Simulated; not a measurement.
# BHO (singlet): trial inputs and their diagnosis at distance O2–H3 = 2.559 Å

3 inputs are run for BHO (singlet) as typed; the log has to tell whether the result can be used and what must change.

The runs use an electronic-structure code, Gaussian basis; the settings change from run to run.

**1. What is computed**

The geometry derives from a PBE0/def2-TZVP stationary point (not a proven minimum). One bond is set to the value named and the two fragments are kept rigid.

3 atoms, charge 0, spin multiplicity 1.

Atoms are counted from 1 here; the program's logs count them from 0.

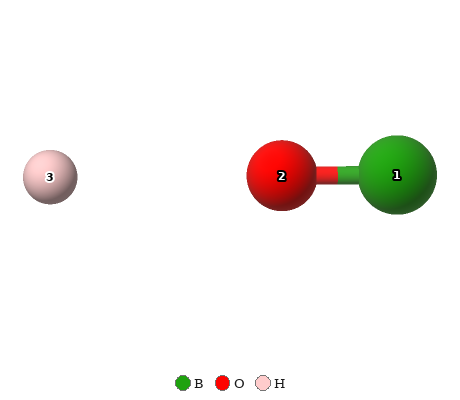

The structure; boron green, oxygen red, hydrogen pink; atoms are numbered from 1 in the order of the file.

**2. Attempt 1**

File in.yaml:

```yaml
crystal:
  periodic: [false, false, false]
  atoms:
    - {symbol: B, position_ang: [0.000000, 0.000000, -1.701047]}
    - {symbol: O, position_ang: [0.000000, 0.000000, -0.428976]}
    - {symbol: H, position_ang: [0.000000, 0.000000, 2.130024]}
basis:
  gaussian: {orbitals: "6-31G*"}
magnetization: {spin_polarized: false}
correlation: {method: fic_mrcisd_q, electrons: valence}
output: {forces: true}
```

On the command line:

```sh
$ dft run in.yaml --threads 1 --pin off --events-out ev --progress --plain --max-ram 2393MiB
```

The program printed:

```text
Error: this correlation method needs an active space: name one as the reference
```

Wall time 0.03 s (1 thread of Intel Xeon Platinum 8488C, shared host).

What is wrong: The run was refused. This method needs an active space and has none. Fix: add an active_space block.

**3. Attempt 2**

File in.yaml:

```yaml
crystal:
  periodic: [false, false, false]
  atoms:
    - {symbol: B, position_ang: [0.000000, 0.000000, -1.701047]}
    - {symbol: O, position_ang: [0.000000, 0.000000, -0.428976]}
    - {symbol: H, position_ang: [0.000000, 0.000000, 2.130024]}
basis:
  gaussian: {orbitals: 6-31G}
correlation: {active_space: {ras: {orbitals: [7, 0, 13], electrons: 15, max_holes: 2, max_particles: 2}, fixed_orbitals: true}}
output: {forces: true}
```

Launched as before.

The program printed:

```text
Functional definition: HF
  name "HF"
  cite "Fock, Z. Phys. 61, 126 (1930) doi:10.1007/BF01340294"
  parent pbe
  exchange = exact_x
  correlation = 0
234 factors; integrals over basis functions are off by at most 1.4e-4 eV
mean field evaluation 1: about -2710.2385 eV, gradient 4.1e1 eV
mean field evaluation 2: about -2710.2428 eV, gradient 4.1e1 eV
mean field evaluation 4: about -2714.6958 eV, gradient 7.3e0 eV
mean field evaluation 8: about -2715.1784 eV, gradient 1.2e-1 eV
mean field evaluation 16: about -2712.2050 eV, gradient 1.1e1 eV
mean field -2715.17914640 eV, -99.7809932156 hartree, gradient 1.7e-6 eV, S^2 0.000000; 1 other end points of the search recorded, 0 dependent functions left out
reference -2715.17914640 eV, -99.7809932156 hartree; 7, 7 occupied and 13, 13 virtual orbitals, 234 factors
Error: 15 electrons in 20 orbitals form no window around the highest filled level of the reference
```

Run time: 0.09 s. Hardware: 1 thread of Intel Xeon Platinum 8488C, shared host.

**Diagnosis.** The run stopped with an error. The electron count of the restricted space is wrong. To mend it, count the correlated electrons again.

**4. Attempt 3**

File in.yaml:

```yaml
crystal:
  periodic: [false, false, false]
  atoms:
    - {symbol: B, position_ang: [0.000000, 0.000000, -3.214469]}
    - {symbol: O, position_ang: [0.000000, 0.000000, -0.810636]}
    - {symbol: H, position_ang: [0.000000, 0.000000, 4.025106]}
basis:
  gaussian: {orbitals: x2c-TZVPPall}
magnetization: {spin_polarized: false}
correlation: {method: bccd_t, electrons: valence}
```

The command is unchanged.

The program printed, shortened:

```text
Functional definition: HF
  name "HF"
  cite "Fock, Z. Phys. 61, 126 (1930) doi:10.1007/BF01340294"
  parent pbe
[...]
458 factors; integrals over basis functions are off by at most 1.0e-3 eV
[...]
mean field -2710.84834679 eV, -99.6218392656 hartree, gradient 2.2e-6 eV, S^2 0.000000; 15 other end points of the search recorded, 0 dependent functions left out; unrestricted orbitals would lower it
[...]
determinant -2710.84834679 eV, -99.6218392656 hartree, with singles and doubles -2722.14376280 eV, -100.0369381477 hartree
determinant -2710.75862229 eV, -99.6185419509 hartree, with singles and doubles -2722.09312686 eV, -100.0350773112 hartree
determinant -2709.47900245 eV, -99.5715167890 hartree, with singles and doubles -2719.32463514 eV, -99.9333371170 hartree
determinant -2709.42144966 eV, -99.5694017632 hartree, with singles and doubles -2719.28209888 eV, -99.9317739382 hartree
determinant -2708.53370761 eV, -99.5367778446 hartree, with no singles and doubles
[...]
determinant -2710.75862229 eV, -99.6185419509 hartree, with singles and doubles -2723.27140149 eV, -100.0783781050 hartree
unrestricted determinant -2718.70169390 eV, -99.9104444486 hartree, S^2 1.8141
2 core orbitals not correlated: weight in the atoms' cores, before any rotation towards them, 1.000 or more for the frozen orbitals, at most 0.000 for the correlated occupied ones
reference -2710.84834679 eV, -99.6218392656 hartree; 5, 5 occupied and 69, 69 virtual orbitals, 458 factors
second order -12.60222299 eV of doubles, -0.00000000 eV of singles
cycle   1  -12.06230399 eV  change    3.8e-1 eV  update   2.5e-1
[...]
cycle  25  -12.45010160 eV  change    2.3e-6 eV  update   1.4e-6
perturbative correction -2.76270492 eV, -0.1015275330 hartree
WARN: in the space of 8 natural orbitals, full CI finds another state of this spin 0.484 eV below this run's state, or below the method's energy where it doesn't find this run's state
WARN: the results are in doubt because among natural orbitals full CI differs from the method by +0.319 eV
Total energy: -2726.06115330 eV, -100.1808995933 hartree
Relativity: scalar
In doubt: among natural orbitals full CI differs from the method by +0.319 eV
```

Run time: 12 s. Hardware: 1 thread of Intel Xeon Platinum 8488C, shared host.

What is wrong: The run converged, which proves nothing about the input. The coordinates are scaled by the bohr-ångström factor. The shortest distance is 2.40 Å, against 1.27 Å in the geometry of step 1. Its energy belongs to another geometry. Cure: restore the coordinates in ångström.

**5. How the runs ended**

| attempt | level | ended | cause | time |
| --- | --- | --- | --- | --- |
| 1 | 'fic_mrcisd_q'/6-31G* | refused | this method needs an active space and has none | 0.03 s |
| 2 | CISD/6-31G | stopped by an error | the electron count of the restricted space is wrong | 0.09 s |
| 3 | BCCD(T) on RHF/x2c-TZVPPall | converged | the coordinates are scaled by the bohr-ångström factor | 12 s |

1 refused, 1 stopped by an error, 1 converged. The input that converges on a wrong geometry or spin is the dangerous one: no error points at it, so geometry and ⟨S²⟩ have to be checked.
